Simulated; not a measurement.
**ScB (singlet): inputs that go wrong**

2 inputs are run for ScB (singlet) as typed; the log has to tell whether the result can be used and what must change.

Program: an electronic-structure code, Gaussian basis. Level of theory: the settings change from run to run. These are calculated values, not measurements.

24 further runs of the same task are left out: 10 for a known fault of the program, 4 that didn't finish, 10 set aside as unsound or not needed.

## Step 1: What is computed

The geometry is a PBE0/def2-TZVP stationary point (not a proven minimum) of the parent state, kept for this charge and spin.

2 atoms, charge 0, spin multiplicity 1.

Atoms are counted from 1 here; the program's logs count them from 0.

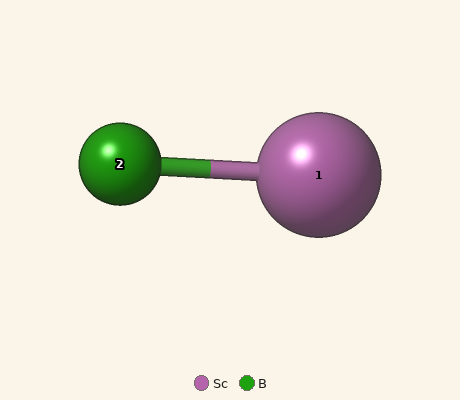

The geometry (scandium pink, boron green); atoms are numbered from 1 in the order of the file.

## Step 2: Try 1

Contents of in.yaml:

```yaml
crystal:
  periodic: [false, false, false]
  atoms:
    - {symbol: Sc, position_ang: [0.000000, 0.000000, 0.000000]}
    - {symbol: B, position_ang: [0.000000, 0.000000, 2.134400]}
basis:
  gaussian: {orbitals: STO-3G, fitting: {mean_field: def2-universal-jkfit}}
correlation: {method: fic_mrcisd_q, electrons: outside_noble_gas, active_space: {window: {electrons: 2, orbitals: 2}, places: [1, 2]}}
scf: {lower_state_search: off}
```

Started as:

```console
$ dft run in.yaml --threads 1 --pin off --events-out ev --progress --plain --max-ram 2393MiB
```

Output:

```text
Error: invalid value for `correlation.active_space`: name one of window, places and ras
```

Run time: 0.03 s. Hardware: 1 thread of Arm Neoverse V1, shared host.

**Diagnosis.** The run was refused. The active space is defined twice. Cure: keep one definition.

## Step 3: Try 2

Contents of in.yaml:

```yaml
crystal:
  periodic: [false, false, false]
  atoms:
    - {symbol: Sc, position_ang: [0.000000, 0.000000, 0.000000]}
    - {symbol: B, position_ang: [0.000000, 0.000000, 2.134400]}
basis:
  gaussian: {orbitals: def2-SVP, fitting: {mean_field: def2-universal-jkfit}}
correlation: {active_space: {ras: {orbitals: [13, 0, 32], electrons: 46, max_holes: 2, max_particles: 2}, fixed_orbitals: true}}
output: {forces: true}
```

The command is unchanged.

Output:

```text
Functional definition: HF
  name "HF"
  cite "Fock, Z. Phys. 61, 126 (1930) doi:10.1007/BF01340294"
  parent pbe
  exchange = exact_x
  correlation = 0
339 factors; integrals over basis functions are off by at most 2.0e-1 eV
mean field evaluation 1: about -21333.1917 eV, gradient 1.7e1 eV
mean field evaluation 2: about -21334.2398 eV, gradient 1.4e1 eV
mean field evaluation 4: about -21335.1389 eV, gradient 6.6e-1 eV
mean field evaluation 8: about -21335.1729 eV, gradient 2.5e-1 eV
mean field evaluation 16: about -21335.4474 eV, gradient 2.8e-1 eV
mean field evaluation 32: about -21335.1732 eV, gradient 1.5e-1 eV
mean field evaluation 64: about -21333.5687 eV, gradient 1.7e1 eV
mean field evaluation 96: about -21335.4487 eV, gradient 1.3e-1 eV
mean field evaluation 128: about -21335.1742 eV, gradient 4.6e-4 eV
mean field evaluation 160: about -21335.1480 eV, gradient 4.5e-1 eV
mean field -21335.44970258 eV, -784.0633148827 hartree, gradient 1.5e-6 eV, S^2 0.000000; 17 other end points of the search recorded, 0 dependent functions left out
reference -21335.44970258 eV, -784.0633148827 hartree; 13, 13 occupied and 32, 32 virtual orbitals, 339 factors
Error: 46 electrons in 45 orbitals form no window around the highest filled level of the reference
```

Wall time 1.8 s (1 thread of Arm Neoverse V1, shared host).

**Diagnosis.** The run stopped with an error. The electron count of the restricted space is wrong. Fix: count the correlated electrons again.

## Step 4: How the runs ended

| try | level | ended | cause | time |
| --- | --- | --- | --- | --- |
| 1 | MRCISD+Q(2,2)/STO-3G | refused | the active space is defined twice | 0.03 s |
| 2 | CISD/def2-SVP | stopped by an error | the electron count of the restricted space is wrong | 1.8 s |

1 refused, 1 stopped by an error.
